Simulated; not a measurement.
# Field-gradient calculation of MgMn₄ZnS₈ (part 1 of 2)

The run: field-gradient calculation of MgMn₄ZnS₈ (Cm, 14 atoms in the cell). Method and program: DFT, PBE, plane-wave PAW, default files, scalar-relativistic, spin-polarised.

The structure derives from a Materials Project entry. It belongs to a series of runs on one base structure; here: denser k-mesh and wider smearing, since the run found no gap. Figures and captions count atoms from 1; the log counts them from 0 in places.

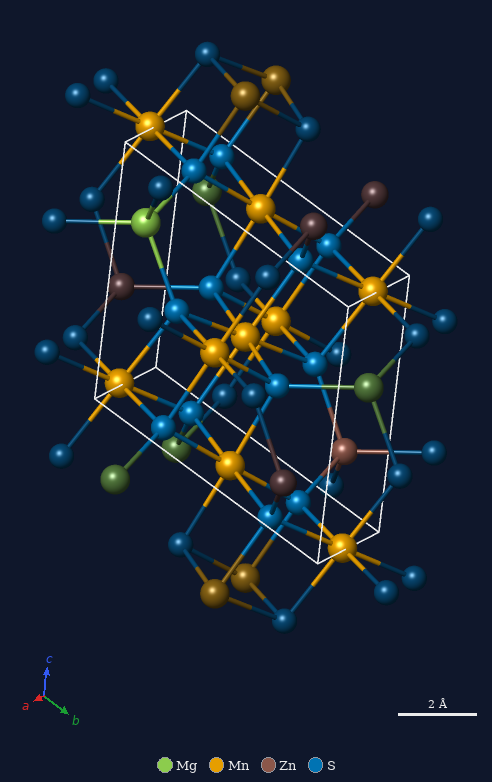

**Figure 1.** The structure (ball-and-stick view of the reduced cell, seen slightly off an axis; neighbours outside the cell are drawn fainter). Near neighbours in the crystal (not all of them lie inside the picture): Mg has 4 S at 2.42 Å; Mn has 6 S at 2.43 to 2.48 Å; Zn has 4 S at 2.38 Å; S has 3 Mn at 2.46 to 2.48 Å and 1 Zn at 2.38 Å; S has 1 Mg at 2.42 Å and 3 Mn at 2.43 to 2.45 Å.

Input:
```yaml
crystal:
  lattice:
    - [6.2747176444, -3.6056508829, 0.0]
    - [6.2747176444, 3.6056508829, 0.0]
    - [-4.1437698316, 0.0, 5.9107510361]
  atoms:
    - { symbol: Mg, position: [0.86391828, 0.86391828, 0.09212866] }
    - { symbol: Mn, position: [0.49093174, 0.49093174, 0.97397942], spin: 4.0 }
    - { symbol: Mn, position: [0.99058309, 0.48966933, 0.47045983], spin: 4.0 }
    - { symbol: Mn, position: [0.4899197, 0.4899197, 0.47075056], spin: 4.0 }
    - { symbol: Mn, position: [0.48966933, 0.99058309, 0.47045983], spin: 4.0 }
    - { symbol: Zn, position: [0.1145212, 0.1145212, 0.84509361] }
    - { symbol: S, position: [0.25046396, 0.25046396, 0.71412486] }
    - { symbol: S, position: [0.71179272, 0.2497353, 0.71286918] }
    - { symbol: S, position: [0.2497353, 0.71179272, 0.71286918] }
    - { symbol: S, position: [0.24939266, 0.24939266, 0.24834169] }
    - { symbol: S, position: [0.72751304, 0.72751304, 0.68264759] }
    - { symbol: S, position: [0.27435645, 0.72992457, 0.23361545] }
    - { symbol: S, position: [0.72992457, 0.27435645, 0.23361545] }
    - { symbol: S, position: [0.72838896, 0.72838896, 0.23163769] }
magnetization:
  spin_polarized: true
kpoints:
  mp_grid: { grid: [6, 6, 6] }
scf:
  occupations: { method: fermi_dirac, width: 0.05 }
hamiltonian:
  xc: pbe
  pseudopotentials: { kind: paw }
output:
  forces: true
  stress: true
  populations: true
  efg:
    quadrupole_moments_barn: { Mg: 0.1994, Mn: 0.33, Zn: 0.122, S: -0.0694 }
    contact_densities: true
```

Hardware: 1 thread of Intel Xeon @ 2.50GHz (Skylake/Cascade Lake), 189 GiB of memory available, shared host.

Launch command:
```bash
dft run input.yaml --threads 1 --pin off --max-ram 3072MiB --backend cpu --events-out ev --progress --plain --runs-dir out
```

Log:
```
Engine: dft, x86_64-unknown-linux-gnu
Pseudopotentials: kind: paw
Pseudopotential: Mg, paw, valence charge 10, recommended cutoff 420 eV (normal), Mg.paw
Pseudopotential: Mn, paw, valence charge 15, recommended cutoff 420 eV (normal), Mn.paw
Pseudopotential: Zn, paw, valence charge 12, recommended cutoff 420 eV (normal), Zn.paw
Pseudopotential: S, paw, valence charge 6, recommended cutoff 420 eV (normal), S.paw
Functional definition: PBE
  parameter kappa = 0.804
  parameter beta = 0.06672455060314922
  exchange = pbe_x(kappa = kappa, mu = beta*pi^2/3)
  correlation = pbe_c(beta = beta)
Crystal: 14 atoms, lattice volume = 267.455 Å³
Basis set: ecut = 420 eV, 5157 PW (Γ), exchange–correlation on 100×100×100 points (8 copies of the dense FFT grid, shifted against one another)
Bands: 88, of which v1, the nominal top of the filled ones, is band 65 counted from 1 (64 counted from 0)
Symmetry: 2 space group operations
Space group: Cm (ITA 8), of the structure as read, at distance tolerance 6.4e-5 Å
Magnetic group: BNS 8.32 (UNI 39), of the structure as read, at distance tolerance 6.4e-5 Å
k-points: 68 of 216 (time reversal used)
Non-local potential: Mg, projectors of the file, l = 0: 3, l = 1: 2, l = 2: 1
Non-local potential: Mn, projectors of the file, l = 0: 3, l = 1: 2, l = 2: 3, l = 3: 1
Non-local potential: Zn, projectors of the file, l = 0: 2, l = 1: 2, l = 2: 3, l = 3: 1
Non-local potential: S, projectors of the file, l = 0: 2, l = 1: 2, l = 2: 2
PAW form: soft (Blöchl's): semilocal exchange-correlation on the pseudo side does not see the compensation charge
PAW one-centre angular grid: Mg, 110 points (default); XC on 64 Gauss nodes
PAW one-centre angular grid: Mn, 590 points (default); XC on 64 Gauss nodes
PAW one-centre angular grid: Zn, 590 points (default); XC on 64 Gauss nodes
PAW one-centre angular grid: S, 110 points (default); XC on 64 Gauss nodes
Initial density: superposition of atomic densities (chi_scale 0.1, normalization cell, long waves kept (reshape's long-wave potential 0.02 eV rms))
Starting moments: Σ|m| = 16 μB on 4 of 14 sites
Initial wavefunctions: pseudopotential atomic-orbital guess
Functional: x = pbe(κ = 0.804, μ = 0.2195149727645171), c = pbe(β = 0.06672455060314922)
SCF iter   1: F=—  HF=-28063.958950 eV  |F-HF|=—  |Δ(HF+E_count)|=         —  Δρ=4.39e-2 (↑4.39e-2 ↓3.02e-2)  dr2=1.84e1  dr2_m=4.02e-1  M=15.171 μB ∫|m|=15.901 μB  β_m=0.30  ethr=3.10e-3  ⟨swp⟩=6.0  Hψ=43842  notcnv=0  defer=229
Mixer restart at iter 1: flushing history
preconditioner: auto → Kerker (q_TF=auto, 2.419 Å⁻¹)  [metal: Δε(μ)=0.002 eV  Ē_g=8.420 eV  σ=0.050 eV  W_gap=0.01  n_scr=58 (ndim 8)  ℏωp=21.5 eV  f_vac=0.000  D(μ)=9.99/eV (n_scr^D=64)]
spin=Collinear: Kerker preconditioning applied to the charge; magnetization (m = ρ↑ − ρ↓) channel mixes plain (no charge-response kernel on spin).
SCF iter   2: F=—  HF=-28064.564641 eV  |F-HF|=—  |Δ(HF+E_count)|=   6.06e-1  Δρ=1.90e-2 (↑1.90e-2 ↓1.71e-2)  dr2=6.13e0  dr2_m=1.29e-1  M=15.385 μB ∫|m|=15.970 μB  β_m=0.41  ethr=3.10e-3  ⟨swp⟩=3.2  Hψ=23018  notcnv=0  defer=1050
SCF iter   3: F=—  HF=-28064.507803 eV  |F-HF|=—  |Δ(HF+E_count)|=   5.68e-2  Δρ=8.80e-3 (↑7.69e-3 ↓8.80e-3)  dr2=2.00e0  dr2_m=2.13e-2  M=15.536 μB ∫|m|=16.024 μB  β_m=0.60  ethr=3.10e-3  ⟨swp⟩=2.1  Hψ=15274  notcnv=1  defer=1044
SCF iter   4: F=—  HF=-28064.014714 eV  |F-HF|=—  |Δ(HF+E_count)|=   4.93e-1  Δρ=5.21e-3 (↑5.21e-3 ↓4.71e-3)  dr2=2.39e-1  dr2_m=2.99e-3  M=15.776 μB ∫|m|=16.199 μB  β_m=0.80  ethr=1.54e-3  ⟨swp⟩=2.9  Hψ=18659  notcnv=0  defer=1043
SCF iter   5: F=—  HF=-28064.143849 eV  |F-HF|=—  |Δ(HF+E_count)|=   1.29e-1  Δρ=1.99e-3 (↑1.50e-3 ↓1.99e-3)  dr2=2.82e-2  dr2_m=3.90e-3  M=15.826 μB ∫|m|=16.304 μB  β_m=0.90  ethr=1.84e-4  ⟨swp⟩=2.4  Hψ=20699  notcnv=0  defer=1061
SCF iter   6: F=—  HF=-28064.161490 eV  |F-HF|=—  |Δ(HF+E_count)|=   1.76e-2  Δρ=2.07e-3 (↑2.07e-3 ↓1.92e-3)  dr2=2.69e-2  dr2_m=1.27e-4  M=15.827 μB ∫|m|=16.327 μB  β_m=0.69  ethr=2.17e-5  ⟨swp⟩=2.0  Hψ=19213  notcnv=0  defer=1061
SCF iter   7: F=—  HF=-28064.147729 eV  |F-HF|=—  |Δ(HF+E_count)|=   1.38e-2  Δρ=5.95e-4 (↑4.62e-4 ↓5.95e-4)  dr2=3.04e-3  dr2_m=4.48e-5  M=15.828 μB ∫|m|=16.327 μB  β_m=0.78  ethr=2.07e-5  ⟨swp⟩=2.0  Hψ=20936  notcnv=0  defer=1059
SCF iter   8: F=—  HF=-28064.149033 eV  |F-HF|=—  |Δ(HF+E_count)|=   1.30e-3  Δρ=2.32e-4 (↑2.07e-4 ↓2.32e-4)  dr2=7.00e-4  dr2_m=1.53e-5  M=15.827 μB ∫|m|=16.323 μB  β_m=0.89  ethr=2.34e-6  ⟨swp⟩=2.0  Hψ=15766  notcnv=0  defer=1059
SCF iter   9: F=—  HF=-28064.149686 eV  |F-HF|=—  |Δ(HF+E_count)|=   6.54e-4  Δρ=3.54e-4 (↑3.54e-4 ↓4.98e-5)  dr2=3.24e-4  dr2_m=7.06e-5  M=15.827 μB ∫|m|=16.321 μB  β_m=0.67  ethr=5.39e-7  ⟨swp⟩=2.0  Hψ=19662  notcnv=0  defer=1059
SCF iter  10: F=—  HF=-28064.149669 eV  |F-HF|=—  |Δ(HF+E_count)|=   1.72e-5  Δρ=5.08e-5 (↑5.08e-5 ↓3.56e-5)  dr2=1.58e-5  dr2_m=8.72e-7  M=15.827 μB ∫|m|=16.321 μB  β_m=0.83  ethr=2.49e-7  ⟨swp⟩=2.0  Hψ=18434  notcnv=0  defer=1059
SCF iter  11: F=—  HF=-28064.149728 eV  |F-HF|=—  |Δ(HF+E_count)|=   5.92e-5  Δρ=1.35e-5 (↑1.35e-5 ↓1.21e-5)  dr2=2.24e-6  dr2_m=3.12e-8  M=15.827 μB ∫|m|=16.320 μB  β_m=0.90  ethr=1.22e-8  ⟨swp⟩=2.0  Hψ=17862  notcnv=0  defer=1059
SCF iter  12: F=—  HF=-28064.149732 eV  |F-HF|=—  |Δ(HF+E_count)|=   3.91e-6  Δρ=5.75e-6 (↑4.50e-6 ↓5.75e-6)  dr2=3.21e-7  dr2_m=7.21e-9  M=15.827 μB ∫|m|=16.320 μB  β_m=0.95  ethr=1.72e-9  ⟨swp⟩=2.0  Hψ=20340  notcnv=0  defer=1059
SCF iter  13: F=—  HF=-28064.149732 eV  |F-HF|=—  |Δ(HF+E_count)|=   2.55e-7  Δρ=5.90e-6 (↑5.90e-6 ↓1.57e-6)  dr2=1.25e-7  dr2_m=1.65e-8  M=15.827 μB ∫|m|=16.320 μB  β_m=0.88  ethr=2.47e-10  ⟨swp⟩=2.0  Hψ=20110  notcnv=0  defer=1059
SCF iter  14: F=—  HF=-28064.149732 eV  |F-HF|=—  |Δ(HF+E_count)|=   5.10e-9  Δρ=4.56e-6 (↑4.56e-6 ↓1.07e-6)  dr2=6.17e-8  dr2_m=1.24e-8  M=15.827 μB ∫|m|=16.320 μB  β_m=0.72  ethr=9.64e-11  ⟨swp⟩=2.0  Hψ=19976  notcnv=0  defer=1059
SCF iter  15: F=-28064.149732 eV  HF=-28064.149732 eV  |F-HF|=1.68e-8  |Δ(HF+E_count)|=   4.10e-9  Δρ=1.46e-6 (↑1.46e-6 ↓1.09e-6)  dr2=2.01e-8  dr2_m=2.34e-10  M=15.827 μB ∫|m|=16.320 μB  ethr=4.75e-11  ⟨swp⟩=10.4  Hψ=53927  notcnv=0
SCF 1 converged in 15 iterations: F = -28064.149732 eV  dr2 = 2.01e-8
  greatest PAW one-centre occupation: 1.002 electrons in one spin orbital (limit 2), on the Mn atom at site 3 (counted from 0), in its partial waves of l = 1
```

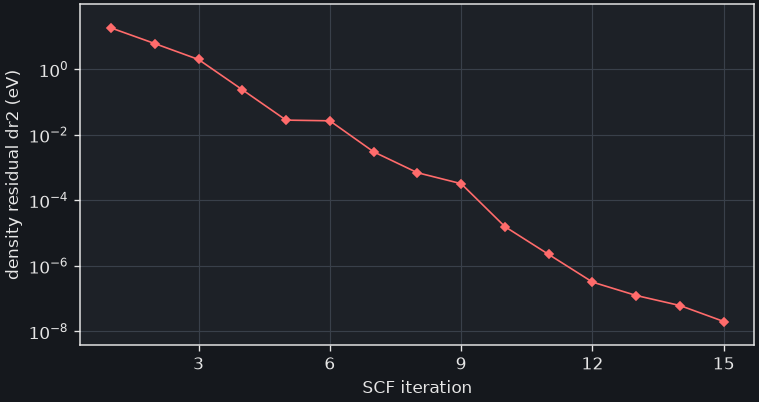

**Figure 2.** Convergence of the self-consistent field: density residual dr2 against the SCF iteration. The residual falls at every step.

```
WARN: an SCF from antiferromagnetic starting moments (0.00, -4.00, -4.00, 4.00, 4.00, 0.00, 0.00, 0.00, 0.00, 0.00, 0.00, 0.00, 0.00, 0.00 Bohr magnetons, atom by atom) was not made, by what the run has read of turns of its moments that order reads lower: the deck asks for what bars it, or types moments that do (magnetization.spin_polarized, in the input reference, names some of the keys), or the run goes by scf.lower_state_search: light, the default, which as a rule tries one only behind a close that has lost an order of both signs, or on which an open d or half-filled 4f shell of a PAW file has lost a moment that was set nearer to Hund's than to what is left; or, under a Hubbard U, one that names an f shell that the input leaves bare beside given moments, or a larger moment for a shell of low spin that is given one. standard, with a start from the atoms, tries one behind each close (in a relaxation, ahead of its steps or at their end). To set out from that order, type those moments (crystal.atoms[].spin; where shells were raised to Hund's moment, beside crystal.symmetry.detect: false) under scf.lower_state_search: light. The bands of the close that named these starting moments, or of the one ahead of a search that led to it (under cold or Methfessel-Paxton smearing those of the Gaussian ahead of it) read a cost of -109.05 meV for the turn to them, carried on from a small turn (-109.05 by the pairs of d shells alone)
SCF converged after 15 iterations
Magnetization: 15.8273 μB (72.9136 up, 57.0864 down)
Absolute magnetization: 16.3186 μB (∫|ρ↑−ρ↓|, with the PAW one-centre terms)
Spin contamination: 0.4716 ħ² per cell (⟨S²⟩ above its minimum at these occupations)
Per-site moments (μB) at R_I (Å): [(0.028401163068872585, 0.9984097293368749), (3.591101535918082, 1.0043291207934844), (3.6013506063978644, 1.0029401628214982), (3.612525073399931, 1.0064748789341131), (3.601350606397866, 1.0029401628214982), (0.03548414392060659, 0.9806231336773771), (-0.019797965431692603, 0.9810183753926888), (-0.020243634749849165, 0.9806231336773771), (-0.020243634749849082, 0.9806231336773771), (-0.020402032030444748, 0.9832336874473407), (-0.00844146000325584, 0.9984097293368749), (-0.006824137307173372, 0.9995379849247432), (-0.006824137307173379, 0.9995379849247432), (-0.006648253728782732, 0.9996978095713807)]
Free energy (F): -28064.149732 eV
Harris-Foulkes:  -28064.149732 eV  (|F-HF|=1.68e-8)
Internal energy: -28064.088752 eV  (E = F + TS)
E sigma→0 (E₀):  -28064.119242 eV
Entropy (-TS):   -0.060980 eV (-4.356 meV/atom)
Fermi energy:    7.885146 eV
--- Per-component energies (eV) ---
  E_band       = -1680.206090
  E_kinetic    = 2257.317737
  E_local      = -15523.654664  (includes V_loc(G=0)·N_el)
  E_nonlocal   = 1924.678773
  E_hartree    = 6347.579458
  E_xc         = -1390.347422
  E_vxc        = -1360.847693  (∫ρ·V_xc dr)
  E_paw        = -12133.649555  (= ΣΔE_a)
  E_vpaw       = -1672.874273  (= ΣTr[D̂ρ^β])
  E_aug_tail   = -0.000372  (compensation charges beyond the density's cutoff)
  E_ewald      = -9546.012707
  E_smearing   = -0.060980  (= −TS)
  E_closure    = -0.000000  (closes the sum)
  Σ components = -28064.149732   (vs F -28064.149732, Δ=0.00e0)
--- Forces (eV/Å), atoms counted from 1 ---
  atom   1  Mg    -0.00269489     0.00000000     0.01108253
  atom   2  Mn     0.00090122    -0.00000000    -0.03936574
  atom   3  Mn     0.00824863    -0.01818712     0.00269753
  atom   4  Mn    -0.01878590     0.00000000     0.00356289
  atom   5  Mn     0.00824863     0.01818712     0.00269753
  atom   6  Zn     0.00431669    -0.00000000     0.00377374
  atom   7  S      0.02279846     0.00000000    -0.02217241
  atom   8  S     -0.00676966     0.01101495    -0.02034581
  atom   9  S     -0.00676966    -0.01101495    -0.02034581
  atom  10  S      0.00277956    -0.00000000     0.03761014
  atom  11  S     -0.01316009     0.00000000     0.01044806
  atom  12  S      0.02578752    -0.04814387     0.00829837
  atom  13  S      0.02578752     0.04814387     0.00829837
  atom  14  S     -0.05068601    -0.00000000     0.01375444
  max |Σ_I F_I| component: 6.17e-6 eV/Å
--- Stress (GPa, compression-positive) ---
       -0.422917      -0.000000      -0.020894
       -0.000000      -0.382427       0.000000
       -0.020894       0.000000      -0.431852
  P = ⅓ Tr σ = -0.4124 GPa (-4.124 kbar)
```

The run behind this (14 atoms in its input) needed 18 min of wall time on one thread of Intel Xeon at 2.5 GHz (Skylake/Cascade Lake). The machine was shared, and the program was a development build.
